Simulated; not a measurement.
## Al: single-point calculation

Al (3 atoms in the cell), computed with DFT, PBE, plane waves, PAW, no spin polarisation.

The structure derives from a Materials Project entry. Figures and captions count atoms from 1; the log counts them from 0 in places.

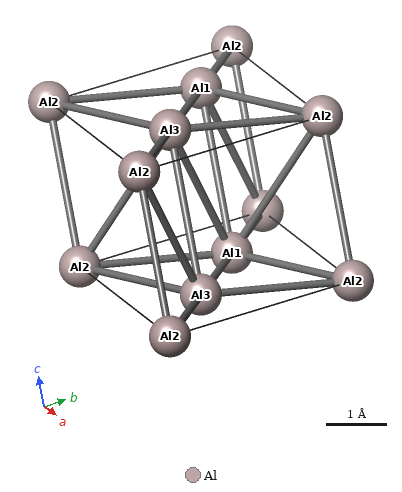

**Figure 1.** The input geometry (ball-and-stick view of the cell of the calculation, seen slightly off an axis; atoms are numbered from 1 in the order of the input). Near neighbours in the crystal (not all of them lie inside the picture): Al has 12 Al at 2.70 to 2.93 Å.

### Summary

- outcome: converged
- space group (tolerance 0.01 Å): C2/m (12)
- electrons treated: 9
- free energy: −1612.3615 eV
- Fermi energy: 8.544 eV
- gap on the k-point mesh: none (metallic)
- pressure: 6.85 GPa
- largest force (length of the vector): under 0.001 eV/Å
- hardware: 4 threads of Arm Neoverse V2, 24 GiB of memory available, shared host
- wall time: 1.6 s (CPU time 5.7 s)
- peak memory: 0.41 GiB

### Notes

Settings chosen away from the usual ones: scf.mixing.preconditioner set to kerker; scf.algorithm set to density_mixing.

### The input
```yaml
crystal:
  lattice:
    - [4.6804060413, 0.0, -0.033410511]
    - [-2.3402030206, 4.0534538026, 0.0167052555]
    - [-1.5779489349, 0.0, 2.4693831664]
  atoms:
    - { symbol: Al, position: [0.3333333333, 0.6666666667, 0.0] }
    - { symbol: Al, position: [0.0, 0.0, 0.0] }
    - { symbol: Al, position: [0.6666666667, 0.3333333333, 0.0] }
basis:
  ecutwfc: 420
kpoints:
  mp_grid: { grid: [9, 9, 14] }
hamiltonian:
  xc: pbe
scf:
  occupations: { method: gaussian, width: 0.1 }
  mixing: { preconditioner: kerker }
  algorithm: density_mixing
output:
  forces: true
  eigenvalues: true
  stress: true
```

Run as:
```bash
dft run input.yaml --threads 4 --pin off --max-ram 8192MiB --backend cpu --events-out ev --progress --plain --runs-dir out
```

### What the program printed
```
Engine: dft, aarch64-unknown-linux-gnu
Pseudopotentials: kind: paw
Pseudopotential: Al, paw, valence charge 3, recommended cutoff 420 eV (normal), Al.paw
Functional definition: PBE
  parameter kappa = 0.804
  parameter beta = 0.06672455060314922
  exchange = pbe_x(kappa = kappa, mu = beta*pi^2/3)
  correlation = pbe_c(beta = beta)
Crystal: 3 atoms, lattice volume = 46.635 Å³
Basis set: ecut = 420 eV, 901 PW (Γ), exchange–correlation on 64×64×40 points (8 copies of the dense FFT grid, shifted against one another)
Bands: 9, of which v1, the nominal top of the filled ones, is band 5 counted from 1 (4 counted from 0)
Symmetry: 12 space group operations
Space group: C2/m (ITA 12), of the structure as read, at distance tolerance 3.6e-5 Å
k-points: 320 of 1134
Non-local potential: Al, projectors of the file, l = 0: 2, l = 1: 2, l = 2: 1
PAW form: soft (Blöchl's): semilocal exchange-correlation on the pseudo side does not see the compensation charge
PAW one-centre angular grid: Al, 110 points (default); XC on 64 Gauss nodes
Initial density: superposition of atomic densities (neutral atoms: chi_scale 0, normalization atom), corrected by the library's trained network
Initial wavefunctions: pseudopotential atomic-orbital guess
Functional: x = pbe(κ = 0.804, μ = 0.2195149727645171), c = pbe(β = 0.06672455060314922)
SCF iter   1: F=—  HF=-1612.361539 eV  |F-HF|=—  |Δ(HF+E_count)|=         —  Δρ=1.02e-3  dr2=5.19e-4  ethr=1.77e-3  ⟨swp⟩=5.6  Hψ=22592  notcnv=0
SCF iter   2: F=—  HF=-1612.361502 eV  |F-HF|=—  |Δ(HF+E_count)|=   3.67e-5  Δρ=6.11e-4  dr2=1.93e-4  ethr=5.77e-6  ⟨swp⟩=1.6  Hψ=5814  notcnv=0
SCF iter   3: F=—  HF=-1612.361464 eV  |F-HF|=—  |Δ(HF+E_count)|=   3.80e-5  Δρ=4.07e-5  dr2=7.06e-7  ethr=2.14e-6  ⟨swp⟩=2.0  Hψ=3752  notcnv=0
SCF iter   4: F=—  HF=-1612.361470 eV  |F-HF|=—  |Δ(HF+E_count)|=   5.89e-6  Δρ=1.47e-5  dr2=8.47e-8  ethr=7.84e-9  ⟨swp⟩=1.7  Hψ=3423  notcnv=0
iter 5 did not close the SCF: its close was put off for the readings that it lacked (scf_convergence_deferred on its scf_iter line)
SCF iter   5: F=-1612.361470 eV  HF=-1612.361470 eV  |F-HF|=6.37e-10  |Δ(HF+E_count)|=   1.57e-8  Δρ=2.20e-6  dr2=2.45e-9  ethr=9.41e-10  ⟨swp⟩=1.0  Hψ=2731  notcnv=0
SCF iter   6: F=-1612.361470 eV  HF=-1612.361470 eV  |F-HF|=7.05e-12  |Δ(HF+E_count)|=  5.78e-10  Δρ=2.34e-7  dr2=2.43e-11  ethr=2.73e-11  ⟨swp⟩=2.6  Hψ=10062  notcnv=0
SCF 1 converged in 6 iterations: F = -1612.361470 eV  dr2 = 2.43e-11
  greatest PAW one-centre occupation: 0.451 electrons in one spin orbital (limit 2), on the Al atom at site 2 (counted from 0), in its partial waves of l = 0
SCF converged after 6 iterations
Free energy (F): -1612.361470 eV
Harris-Foulkes:  -1612.361470 eV  (|F-HF|=7.05e-12)
Internal energy: -1612.356440 eV  (E = F + TS)
E sigma→0 (E₀):  -1612.358955 eV
Entropy (-TS):   -0.005030 eV (-1.677 meV/atom)
Fermi energy:    8.543560 eV
--- Per-component energies (eV) ---
  E_band       = 35.729139
  E_kinetic    = 71.405306
  E_local      = 31.651848  (includes V_loc(G=0)·N_el)
  E_nonlocal   = 31.590453
  E_hartree    = 0.488521
  E_xc         = -120.482288
  E_vxc        = -88.536314  (∫ρ·V_xc dr)
  E_paw        = -1402.451634  (= ΣΔE_a)
  E_vpaw       = -11.359185  (= ΣTr[D̂ρ^β])
  E_aug_tail   = -0.000007  (compensation charges beyond the density's cutoff)
  E_ewald      = -224.558640
  E_smearing   = -0.005030  (= −TS)
  E_closure    = 0.000000  (closes the sum)
  Σ components = -1612.361470   (vs F -1612.361470, Δ=0.00e0)
--- Forces (eV/Å), atoms counted from 1 ---
  atom   1  Al     0.00000000     0.00000000     0.00000000
  atom   2  Al     0.00000000     0.00000000     0.00000000
  atom   3  Al     0.00000000     0.00000000    -0.00000000
  max |Σ_I F_I| component: 1.13e-25 eV/Å
--- Stress (GPa, compression-positive) ---
       10.145506       0.000000      -0.093298
        0.000000      10.437280       0.000000
       -0.093298       0.000000      -0.023778
  P = ⅓ Tr σ = 6.8530 GPa (68.530 kbar)
--- Band table (eV; the first three rows and the last of 320) ---
  k-point 0: bands = ["-2.9749", "5.6556", "5.6556", "7.6611", "7.6611", "9.5074", "9.5074", "14.9632", "14.9632"]
  k-point 1: bands = ["-2.8503", "5.7530", "5.7530", "7.2617", "7.2617", "10.1456", "10.1456", "13.7543", "13.7543"]
  k-point 2: bands = ["-2.4773", "5.9860", "5.9860", "6.7290", "6.7290", "11.4400", "11.4400", "12.1140", "12.1140"]
  k-point 319: bands = ["-1.4934", "2.8763", "2.8763", "7.1513", "7.1513", "13.8952", "13.8952", "15.7296", "16.7979"]
```

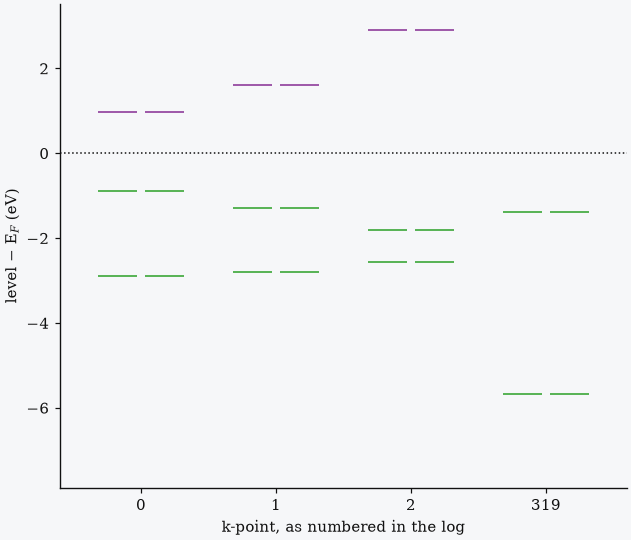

**Figure 2.** Kohn–Sham levels near the Fermi level (dotted) at the few k-points that the log prints; levels within 0.02 eV of each other stand side by side. The system is metallic on the full mesh.
